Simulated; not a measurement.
# AlBH₂ (triplet): PBE, r2SCAN, PBE0, B3LYP, wB97M-V, B2PLYP over vertical spin and charge gaps, cc-pVDZ, part 2 of 3

Gaussian basis; cc-pVDZ, all electrons in the functionals, frozen cores in the correlation of double hybrids and RPA. Earlier steps stand in the parts before.

## Step 14: PBE0, charge 0, quintet

The input, in.yaml:

```yaml
crystal:
  periodic: [false, false, false]
  atoms:
    - {symbol: B, position_ang: [0.000000, 0.000000, 1.051329]}
    - {symbol: Al, position_ang: [0.000000, 0.000000, -0.857484]}
    - {symbol: H, position_ang: [0.000000, 0.000000, 2.234417]}
    - {symbol: H, position_ang: [0.000000, 0.000000, -2.428262]}
basis:
  gaussian: {orbitals: cc-pVDZ}
magnetization: {spin_polarized: true, initial_magnetization: 4}
hamiltonian: {xc: {name: PBE0}}
output: {forces: true, orbitals: {seedname: orbitals}}
```

Started as:

```
$ dft run in.yaml --threads 1 --pin off --events-out ev --progress --plain --max-ram 2816MiB --backend cpu
```

What it wrote:

```text
Functional definition: PBE0
  name "PBE0"
  cite "Adamo & Barone, J. Chem. Phys. 110, 6158 (1999) doi:10.1063/1.478522"
  cite "Perdew, Burke & Ernzerhof, Phys. Rev. Lett. 77, 3865 (1996) doi:10.1103/PhysRevLett.77.3865"
  parent pbe
  parameter a = 0.25
  parameter kappa = 0.804
  parameter beta = 0.06672455060314922
  exchange = (1 - a)*pbe_x(kappa = kappa, mu = beta*pi^2/3) + a*exact_x
  correlation = pbe_c(beta = beta)
401 factors; integrals over basis functions are off by at most 9.7e-4 eV
mean field evaluation 1: about -7290.0100 eV, gradient 1.5e1 eV
mean field evaluation 2: about -7284.9649 eV, gradient 2.4e1 eV
mean field evaluation 4: about -7292.2755 eV, gradient 1.2e0 eV
mean field evaluation 8: about -7292.3651 eV, gradient 8.9e-2 eV
mean field evaluation 16: about -7292.3653 eV, gradient 1.6e-4 eV
mean field -7292.36529812 eV, -267.9894817631 hartree, gradient 1.5e-5 eV, S^2 6.003358; 1 other end points of the search recorded, 0 dependent functions left out
the calculation of the forces begins
reference -7292.36532552 eV, -267.9894827700 hartree; 12, 8 occupied and 30, 34 virtual orbitals, 401 factors
Total energy: -7292.36532552 eV, -267.9894827700 hartree
Atom 0 at     0.000000     0.000000     1.051329 Å, force     0.000000    -0.000000     2.624279 eV/Å
Atom 1 at     0.000000     0.000000    -0.857484 Å, force    -0.000000     0.000000    -0.324783 eV/Å
Atom 2 at     0.000000     0.000000     2.234417 Å, force     0.000000     0.000000     0.771956 eV/Å
Atom 3 at     0.000000     0.000000    -2.428262 Å, force     0.000000    -0.000000    -3.071452 eV/Å
Dipole moment:    -0.000000     0.000000    -0.090662 e Å
```

Run time: 1.5 s. Hardware: 1 thread of AMD EPYC 7R13, shared host.

From the report: ⟨S²⟩ of the determinant 6.003 (pure quintet: 6.00).

From charge 0, triplet: +127.0 kcal/mol.

Orbitals, density, ELF and potential are computed afterwards from the orbital file.

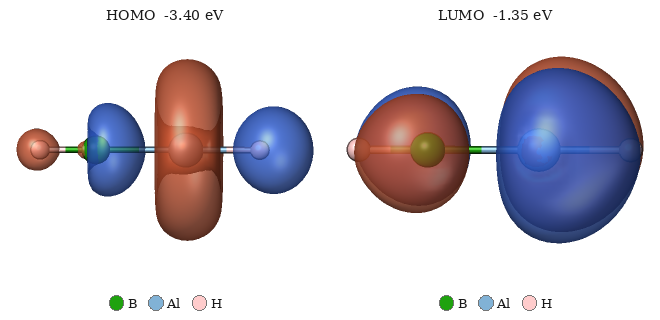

Frontier orbitals at PBE0/cc-pVDZ (alpha spin); each surface holds 70 % of the orbital's density, blue and red mark the sign.

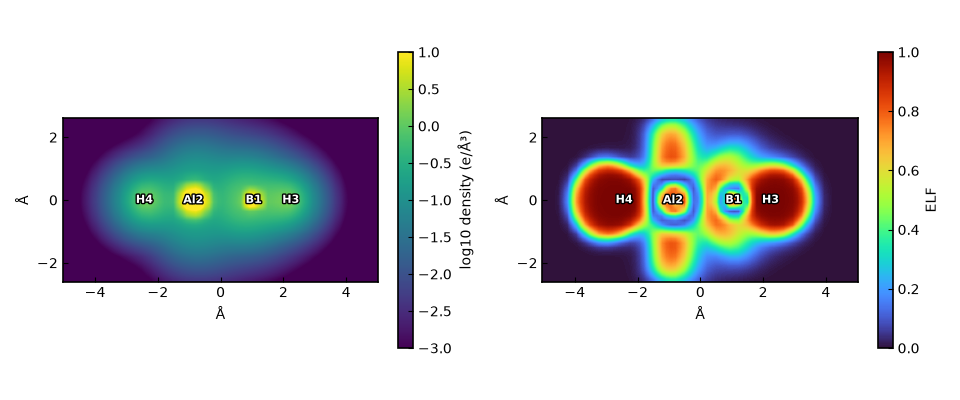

Density (left) and ELF (right) in a plane through or near 4 of the atoms.

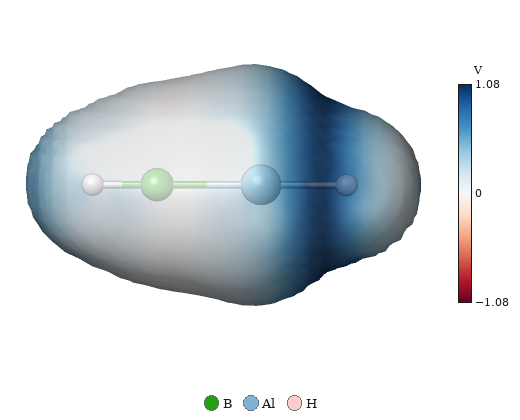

The potential that a unit positive charge feels on the 0.002 e/bohr³ surface, from -0.02 V near B1 to 1.08 V near H4.

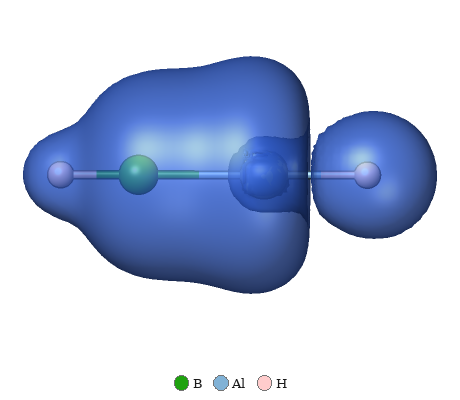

Spin density at ±0.03 e/Å³ (alpha excess blue, beta excess red).

## Step 15: PBE0, charge 1, doublet

Changes to in.yaml since step 14:

```diff
@@ -9,4 +9,5 @@
   gaussian: {orbitals: cc-pVDZ}
-magnetization: {spin_polarized: true, initial_magnetization: 4}
+total_charge: 1
+magnetization: {spin_polarized: true, initial_magnetization: 1}
 hamiltonian: {xc: {name: PBE0}}
-output: {forces: true, orbitals: {seedname: orbitals}}
+output: {orbitals: {seedname: orbitals}}
```

Same command.

What it wrote (excerpt; [...] marks lines left out):

```text
Functional definition: PBE0
  name "PBE0"
  cite "Adamo & Barone, J. Chem. Phys. 110, 6158 (1999) doi:10.1063/1.478522"
  cite "Perdew, Burke & Ernzerhof, Phys. Rev. Lett. 77, 3865 (1996) doi:10.1103/PhysRevLett.77.3865"
  parent pbe
[...]
401 factors; integrals over basis functions are off by at most 9.7e-4 eV
[...]
mean field -7290.12531038 eV, -267.9071637319 hartree, gradient 5.5e-5 eV, S^2 0.753769; 0 other end points of the search recorded, 0 dependent functions left out
reference -7290.12533851 eV, -267.9071647658 hartree; 10, 9 occupied and 32, 33 virtual orbitals, 401 factors
Total energy: -7290.12533851 eV, -267.9071647658 hartree
```

It took 1.4 s on 1 thread of AMD EPYC 7R13, shared host.

From the report: ⟨S²⟩ of the determinant 0.754 (pure doublet: 0.75).

From charge 0, triplet: +178.7 kcal/mol.

## Step 16: PBE0, charge 1, quartet

Changes to in.yaml since step 15:

```diff
@@ -10,4 +10,4 @@
 total_charge: 1
-magnetization: {spin_polarized: true, initial_magnetization: 1}
+magnetization: {spin_polarized: true, initial_magnetization: 3}
 hamiltonian: {xc: {name: PBE0}}
-output: {orbitals: {seedname: orbitals}}
+output: {forces: true, orbitals: {seedname: orbitals}}
```

The command is unchanged.

What it wrote:

```text
Functional definition: PBE0
  name "PBE0"
  cite "Adamo & Barone, J. Chem. Phys. 110, 6158 (1999) doi:10.1063/1.478522"
  cite "Perdew, Burke & Ernzerhof, Phys. Rev. Lett. 77, 3865 (1996) doi:10.1103/PhysRevLett.77.3865"
  parent pbe
  parameter a = 0.25
  parameter kappa = 0.804
  parameter beta = 0.06672455060314922
  exchange = (1 - a)*pbe_x(kappa = kappa, mu = beta*pi^2/3) + a*exact_x
  correlation = pbe_c(beta = beta)
401 factors; integrals over basis functions are off by at most 9.7e-4 eV
mean field evaluation 1: about -7278.1616 eV, gradient 2.7e1 eV
mean field evaluation 2: about -7244.3513 eV, gradient 5.4e1 eV
mean field evaluation 4: about -7286.4241 eV, gradient 5.1e0 eV
mean field evaluation 8: about -7286.8565 eV, gradient 6.1e-1 eV
mean field evaluation 16: about -7286.8681 eV, gradient 5.0e-4 eV
mean field -7286.86805699 eV, -267.7874618779 hartree, gradient 6.1e-6 eV, S^2 3.756062; 0 other end points of the search recorded, 0 dependent functions left out
the calculation of the forces begins
reference -7286.86808617 eV, -267.7874629502 hartree; 11, 8 occupied and 31, 34 virtual orbitals, 401 factors
Total energy: -7286.86808617 eV, -267.7874629502 hartree
Atom 0 at     0.000000     0.000000     1.051329 Å, force     0.000000     0.000000     0.020322 eV/Å
Atom 1 at     0.000000     0.000000    -0.857484 Å, force     0.000000    -0.000000    -0.617883 eV/Å
Atom 2 at     0.000000     0.000000     2.234417 Å, force     0.000000    -0.000000     0.926034 eV/Å
Atom 3 at     0.000000     0.000000    -2.428262 Å, force    -0.000000     0.000000    -0.328472 eV/Å
Dipole moment:    -0.000000     0.000000    -0.284929 e Å
```

It took 0.97 s on 1 thread of AMD EPYC 7R13, shared host.

From the report: ⟨S²⟩ of the determinant 3.756 (pure quartet: 3.75).

From charge 0, triplet: +253.8 kcal/mol.

## Step 17: B3LYP, charge 0, triplet

Changes to in.yaml since step 16:

```diff
@@ -9,5 +9,3 @@
   gaussian: {orbitals: cc-pVDZ}
-total_charge: 1
-magnetization: {spin_polarized: true, initial_magnetization: 3}
-hamiltonian: {xc: {name: PBE0}}
-output: {forces: true, orbitals: {seedname: orbitals}}
+magnetization: {spin_polarized: true, initial_magnetization: 2}
+hamiltonian: {xc: {name: B3LYP}}
```

The command is unchanged.

What it wrote (excerpt; [...] marks lines left out):

```text
Functional definition: B3LYP
  name "B3LYP"
  cite "Stephens, Devlin, Chabalowski & Frisch, J. Phys. Chem. 98, 11623 (1994) doi:10.1021/j100096a001"
  cite "Becke, Phys. Rev. A 38, 3098 (1988) doi:10.1103/PhysRevA.38.3098"
  cite "Lee, Yang & Parr, Phys. Rev. B 37, 785 (1988) doi:10.1103/PhysRevB.37.785"
  cite "Vosko, Wilk & Nusair, Can. J. Phys. 58, 1200 (1980) doi:10.1139/p80-159"
[...]
401 factors; integrals over basis functions are off by at most 9.7e-4 eV
[...]
mean field -7302.69033532 eV, -268.3689198819 hartree, gradient 2.9e-5 eV, S^2 2.004525; 0 other end points of the search recorded, 0 dependent functions left out
reference -7302.69054765 eV, -268.3689276845 hartree; 11, 9 occupied and 31, 33 virtual orbitals, 401 factors
Total energy: -7302.69054765 eV, -268.3689276845 hartree
```

Wall time 1 s (1 thread of AMD EPYC 7R13, shared host).

From the report: ⟨S²⟩ of the determinant 2.005 (pure triplet: 2.00).

## Step 18: B3LYP, charge 0, singlet

Changes to in.yaml since step 17:

```diff
@@ -9,3 +9,3 @@
   gaussian: {orbitals: cc-pVDZ}
-magnetization: {spin_polarized: true, initial_magnetization: 2}
+magnetization: {spin_polarized: true, initial_magnetization: 0}
 hamiltonian: {xc: {name: B3LYP}}
```

The command is unchanged.

What it wrote (excerpt; [...] marks lines left out):

```text
Functional definition: B3LYP
  name "B3LYP"
  cite "Stephens, Devlin, Chabalowski & Frisch, J. Phys. Chem. 98, 11623 (1994) doi:10.1021/j100096a001"
  cite "Becke, Phys. Rev. A 38, 3098 (1988) doi:10.1103/PhysRevA.38.3098"
  cite "Lee, Yang & Parr, Phys. Rev. B 37, 785 (1988) doi:10.1103/PhysRevB.37.785"
  cite "Vosko, Wilk & Nusair, Can. J. Phys. 58, 1200 (1980) doi:10.1139/p80-159"
[...]
401 factors; integrals over basis functions are off by at most 9.7e-4 eV
[...]
mean field -7302.51281144 eV, -268.3623959995 hartree, gradient 4.7e-5 eV, S^2 1.004136; 3 other end points of the search recorded, 0 dependent functions left out
reference -7302.51302258 eV, -268.3624037586 hartree; 10, 10 occupied and 32, 32 virtual orbitals, 401 factors
Total energy: -7302.51302258 eV, -268.3624037586 hartree
```

It took 2.5 s on 1 thread of AMD EPYC 7R13, shared host.

From the report: ⟨S²⟩ of the determinant 1.004 (pure singlet: 0.00). The determinant is far from a pure spin state, so its energy mixes those of several spin states (harmless only where they are near-degenerate, as at dissociation).

From charge 0, triplet: +4.1 kcal/mol.

## Step 19: B3LYP, charge 0, quintet

Changes to in.yaml since step 18:

```diff
@@ -9,3 +9,3 @@
   gaussian: {orbitals: cc-pVDZ}
-magnetization: {spin_polarized: true, initial_magnetization: 0}
+magnetization: {spin_polarized: true, initial_magnetization: 4}
 hamiltonian: {xc: {name: B3LYP}}
```

The command is unchanged.

What it wrote (excerpt; [...] marks lines left out):

```text
Functional definition: B3LYP
  name "B3LYP"
  cite "Stephens, Devlin, Chabalowski & Frisch, J. Phys. Chem. 98, 11623 (1994) doi:10.1021/j100096a001"
  cite "Becke, Phys. Rev. A 38, 3098 (1988) doi:10.1103/PhysRevA.38.3098"
  cite "Lee, Yang & Parr, Phys. Rev. B 37, 785 (1988) doi:10.1103/PhysRevB.37.785"
  cite "Vosko, Wilk & Nusair, Can. J. Phys. 58, 1200 (1980) doi:10.1139/p80-159"
[...]
401 factors; integrals over basis functions are off by at most 9.7e-4 eV
[...]
mean field -7297.07384592 eV, -268.1625177034 hartree, gradient 8.7e-6 eV, S^2 6.002941; 1 other end points of the search recorded, 0 dependent functions left out
reference -7297.07405530 eV, -268.1625253979 hartree; 12, 8 occupied and 30, 34 virtual orbitals, 401 factors
Total energy: -7297.07405530 eV, -268.1625253979 hartree
```

Wall time 1.2 s (1 thread of AMD EPYC 7R13, shared host).

From the report: ⟨S²⟩ of the determinant 6.003 (pure quintet: 6.00).

From charge 0, triplet: +129.5 kcal/mol.

## Step 20: B3LYP, charge 1, doublet

Changes to in.yaml since step 19:

```diff
@@ -9,3 +9,4 @@
   gaussian: {orbitals: cc-pVDZ}
-magnetization: {spin_polarized: true, initial_magnetization: 4}
+total_charge: 1
+magnetization: {spin_polarized: true, initial_magnetization: 1}
 hamiltonian: {xc: {name: B3LYP}}
```

Same command.

What it wrote (excerpt; [...] marks lines left out):

```text
Functional definition: B3LYP
  name "B3LYP"
  cite "Stephens, Devlin, Chabalowski & Frisch, J. Phys. Chem. 98, 11623 (1994) doi:10.1021/j100096a001"
  cite "Becke, Phys. Rev. A 38, 3098 (1988) doi:10.1103/PhysRevA.38.3098"
  cite "Lee, Yang & Parr, Phys. Rev. B 37, 785 (1988) doi:10.1103/PhysRevB.37.785"
  cite "Vosko, Wilk & Nusair, Can. J. Phys. 58, 1200 (1980) doi:10.1139/p80-159"
[...]
401 factors; integrals over basis functions are off by at most 9.7e-4 eV
[...]
mean field -7295.05476078 eV, -268.0883176930 hartree, gradient 8.3e-5 eV, S^2 0.752709; 0 other end points of the search recorded, 0 dependent functions left out
reference -7295.05497292 eV, -268.0883254890 hartree; 10, 9 occupied and 32, 33 virtual orbitals, 401 factors
Total energy: -7295.05497292 eV, -268.0883254890 hartree
```

Run time: 1.2 s. Hardware: 1 thread of AMD EPYC 7R13, shared host.

From the report: ⟨S²⟩ of the determinant 0.753 (pure doublet: 0.75).

From charge 0, triplet: +176.1 kcal/mol.

## Step 21: B3LYP, charge 1, quartet

Changes to in.yaml since step 20:

```diff
@@ -10,3 +10,3 @@
 total_charge: 1
-magnetization: {spin_polarized: true, initial_magnetization: 1}
+magnetization: {spin_polarized: true, initial_magnetization: 3}
 hamiltonian: {xc: {name: B3LYP}}
```

Same command.

What it wrote (excerpt; [...] marks lines left out):

```text
Functional definition: B3LYP
  name "B3LYP"
  cite "Stephens, Devlin, Chabalowski & Frisch, J. Phys. Chem. 98, 11623 (1994) doi:10.1021/j100096a001"
  cite "Becke, Phys. Rev. A 38, 3098 (1988) doi:10.1103/PhysRevA.38.3098"
  cite "Lee, Yang & Parr, Phys. Rev. B 37, 785 (1988) doi:10.1103/PhysRevB.37.785"
  cite "Vosko, Wilk & Nusair, Can. J. Phys. 58, 1200 (1980) doi:10.1139/p80-159"
[...]
401 factors; integrals over basis functions are off by at most 9.7e-4 eV
[...]
mean field -7291.59739859 eV, -267.9612619761 hartree, gradient 5.4e-5 eV, S^2 3.756979; 0 other end points of the search recorded, 0 dependent functions left out
reference -7291.59760990 eV, -267.9612697416 hartree; 11, 8 occupied and 31, 34 virtual orbitals, 401 factors
Total energy: -7291.59760990 eV, -267.9612697416 hartree
```

Run time: 1 s. Hardware: 1 thread of AMD EPYC 7R13, shared host.

From the report: ⟨S²⟩ of the determinant 3.757 (pure quartet: 3.75).

From charge 0, triplet: +255.8 kcal/mol.

## Step 22: wB97M-V, charge 0, triplet

Changes to in.yaml since step 21:

```diff
@@ -9,4 +9,4 @@
   gaussian: {orbitals: cc-pVDZ}
-total_charge: 1
-magnetization: {spin_polarized: true, initial_magnetization: 3}
-hamiltonian: {xc: {name: B3LYP}}
+magnetization: {spin_polarized: true, initial_magnetization: 2}
+hamiltonian: {xc: {name: wB97M-V}}
+output: {forces: true, orbitals: {seedname: orbitals}}
```

The command is unchanged.

What it wrote:

```text
Functional definition: wB97M-V
  name "wB97M-V"
  cite "Mardirossian & Head-Gordon, J. Chem. Phys. 144, 214110 (2016) doi:10.1063/1.4952647"
  cite "Becke, J. Chem. Phys. 107, 8554 (1997) doi:10.1063/1.475007"
  cite "Vydrov & Van Voorhis, J. Chem. Phys. 133, 244103 (2010) doi:10.1063/1.3521275"
  # Of w^i u^j: cxij and so on, Table III.
  parameter omega = 0.3/bohr
  parameter cx = 0.15
  parameter cx01 = 1.007
  parameter cx10 = 0.259
  parameter css00 = 0.443
  parameter css04 = -1.437
  parameter css10 = -4.535
  parameter css20 = -3.390
  parameter css43 = 4.278
  parameter cos00 = 1.000
  parameter cos10 = 1.358
  parameter cos20 = 2.924
  parameter cos21 = -8.812
  parameter cos60 = -1.390
  parameter cos61 = 9.142
  parameter b = 6.0
  parameter c = 0.01
  gx(w, u) = 1 - cx + cx01*u + cx10*w
  gss(w, u) = css00 + css04*u^4 + css10*w + css20*w^2 + css43*w^4*u^3
  gos(w, u) = cos00 + cos10*w + (cos20 + cos21*u)*w^2 + (cos60 + cos61*u)*w^6
  exchange = spin_sum(e_x_unif_sr(omega)*gx(b97_w, b97_u_x)) + cx*exact_x_sr(omega) + exact_x_lr(omega)
  correlation = spin_sum(e_c_pw_mod_same_spin*gss(b97_w, b97_u_same))
      + integral(e_c_pw_mod_opposite_spin*gos(b97_w_opposite, b97_u_opposite)) + vv10(b, c)
401 factors; integrals over basis functions are off by at most 9.7e-4 eV
151 factors; integrals over basis functions are off by at most 1.9e-5 eV
mean field evaluation 1: about -7299.7076 eV, gradient 1.1e1 eV
mean field evaluation 2: about -7300.4223 eV, gradient 7.1e0 eV
mean field evaluation 4: about -7300.8634 eV, gradient 2.0e-1 eV
mean field evaluation 8: about -7300.8913 eV, gradient 3.6e-2 eV
mean field evaluation 16: about -7300.8914 eV, gradient 6.1e-5 eV
mean field -7300.89137016 eV, -268.3028091314 hartree, gradient 6.1e-5 eV, S^2 2.003060; 0 other end points of the search recorded, 0 dependent functions left out
the calculation of the forces begins
reference -7300.89140829 eV, -268.3028105327 hartree; 11, 9 occupied and 31, 33 virtual orbitals, 401 factors
Total energy: -7300.89140829 eV, -268.3028105327 hartree
Atom 0 at     0.000000     0.000000     1.051329 Å, force     0.000000     0.000000    -0.180950 eV/Å
Atom 1 at     0.000000     0.000000    -0.857484 Å, force     0.000000    -0.000000    -0.041602 eV/Å
Atom 2 at     0.000000     0.000000     2.234417 Å, force     0.000000     0.000000     0.169628 eV/Å
Atom 3 at     0.000000     0.000000    -2.428262 Å, force    -0.000000     0.000000     0.052924 eV/Å
Dipole moment:    -0.000000     0.000000    -0.352090 e Å
```

Run time: 3.9 s. Hardware: 1 thread of AMD EPYC 7R13, shared host.

From the report: ⟨S²⟩ of the determinant 2.003 (pure triplet: 2.00).

## Step 23: wB97M-V, charge 0, singlet

Changes to in.yaml since step 22:

```diff
@@ -9,4 +9,4 @@
   gaussian: {orbitals: cc-pVDZ}
-magnetization: {spin_polarized: true, initial_magnetization: 2}
+magnetization: {spin_polarized: true, initial_magnetization: 0}
 hamiltonian: {xc: {name: wB97M-V}}
-output: {forces: true, orbitals: {seedname: orbitals}}
+output: {orbitals: {seedname: orbitals}}
```

The command is unchanged.

What it wrote (excerpt; [...] marks lines left out):

```text
Functional definition: wB97M-V
  name "wB97M-V"
  cite "Mardirossian & Head-Gordon, J. Chem. Phys. 144, 214110 (2016) doi:10.1063/1.4952647"
  cite "Becke, J. Chem. Phys. 107, 8554 (1997) doi:10.1063/1.475007"
  cite "Vydrov & Van Voorhis, J. Chem. Phys. 133, 244103 (2010) doi:10.1063/1.3521275"
  # Of w^i u^j: cxij and so on, Table III.
[...]
  gx(w, u) = 1 - cx + cx01*u + cx10*w
[...]
401 factors; integrals over basis functions are off by at most 9.7e-4 eV
151 factors; integrals over basis functions are off by at most 1.9e-5 eV
[...]
mean field -7300.53429227 eV, -268.2896867610 hartree, gradient 1.9e-5 eV, S^2 1.001059; 5 other end points of the search recorded, 0 dependent functions left out
reference -7300.53433082 eV, -268.2896881778 hartree; 10, 10 occupied and 32, 32 virtual orbitals, 401 factors
Total energy: -7300.53433082 eV, -268.2896881778 hartree
```

Run time: 11 s. Hardware: 1 thread of AMD EPYC 7R13, shared host.

From the report: ⟨S²⟩ of the determinant 1.001 (pure singlet: 0.00). The determinant is far from a pure spin state, so its energy mixes those of several spin states (harmless only where they are near-degenerate, as at dissociation).

From charge 0, triplet: +8.2 kcal/mol.

## Step 24: wB97M-V, charge 0, quintet

Changes to in.yaml since step 23:

```diff
@@ -9,4 +9,4 @@
   gaussian: {orbitals: cc-pVDZ}
-magnetization: {spin_polarized: true, initial_magnetization: 0}
+magnetization: {spin_polarized: true, initial_magnetization: 4}
 hamiltonian: {xc: {name: wB97M-V}}
-output: {orbitals: {seedname: orbitals}}
+output: {forces: true, orbitals: {seedname: orbitals}}
```

The command is unchanged.

What it wrote:

```text
Functional definition: wB97M-V
  name "wB97M-V"
  cite "Mardirossian & Head-Gordon, J. Chem. Phys. 144, 214110 (2016) doi:10.1063/1.4952647"
  cite "Becke, J. Chem. Phys. 107, 8554 (1997) doi:10.1063/1.475007"
  cite "Vydrov & Van Voorhis, J. Chem. Phys. 133, 244103 (2010) doi:10.1063/1.3521275"
  # Of w^i u^j: cxij and so on, Table III.
  parameter omega = 0.3/bohr
  parameter cx = 0.15
  parameter cx01 = 1.007
  parameter cx10 = 0.259
  parameter css00 = 0.443
  parameter css04 = -1.437
  parameter css10 = -4.535
  parameter css20 = -3.390
  parameter css43 = 4.278
  parameter cos00 = 1.000
  parameter cos10 = 1.358
  parameter cos20 = 2.924
  parameter cos21 = -8.812
  parameter cos60 = -1.390
  parameter cos61 = 9.142
  parameter b = 6.0
  parameter c = 0.01
  gx(w, u) = 1 - cx + cx01*u + cx10*w
  gss(w, u) = css00 + css04*u^4 + css10*w + css20*w^2 + css43*w^4*u^3
  gos(w, u) = cos00 + cos10*w + (cos20 + cos21*u)*w^2 + (cos60 + cos61*u)*w^6
  exchange = spin_sum(e_x_unif_sr(omega)*gx(b97_w, b97_u_x)) + cx*exact_x_sr(omega) + exact_x_lr(omega)
  correlation = spin_sum(e_c_pw_mod_same_spin*gss(b97_w, b97_u_same))
      + integral(e_c_pw_mod_opposite_spin*gos(b97_w_opposite, b97_u_opposite)) + vv10(b, c)
401 factors; integrals over basis functions are off by at most 9.7e-4 eV
151 factors; integrals over basis functions are off by at most 1.9e-5 eV
mean field evaluation 1: about -7293.8170 eV, gradient 1.0e1 eV
mean field evaluation 2: about -7294.4527 eV, gradient 6.7e0 eV
mean field evaluation 4: about -7294.9604 eV, gradient 6.0e-1 eV
mean field evaluation 8: about -7295.0119 eV, gradient 6.7e-2 eV
mean field evaluation 16: about -7295.0120 eV, gradient 3.7e-4 eV
mean field -7295.01204302 eV, -268.0867478441 hartree, gradient 1.2e-5 eV, S^2 6.002408; 1 other end points of the search recorded, 0 dependent functions left out
the calculation of the forces begins
reference -7295.01208002 eV, -268.0867492038 hartree; 12, 8 occupied and 30, 34 virtual orbitals, 401 factors
Total energy: -7295.01208002 eV, -268.0867492038 hartree
Atom 0 at     0.000000     0.000000     1.051329 Å, force     0.000000    -0.000000     2.639413 eV/Å
Atom 1 at     0.000000     0.000000    -0.857484 Å, force     0.000000    -0.000000    -0.254921 eV/Å
Atom 2 at     0.000000     0.000000     2.234417 Å, force     0.000000     0.000000     0.714040 eV/Å
Atom 3 at     0.000000     0.000000    -2.428262 Å, force    -0.000000    -0.000000    -3.098532 eV/Å
Dipole moment:    -0.000000     0.000000    -0.115286 e Å
```

Wall time 4.6 s (1 thread of AMD EPYC 7R13, shared host).

From the report: ⟨S²⟩ of the determinant 6.002 (pure quintet: 6.00).

From charge 0, triplet: +135.6 kcal/mol.

(Continued in part 3 of 3.)
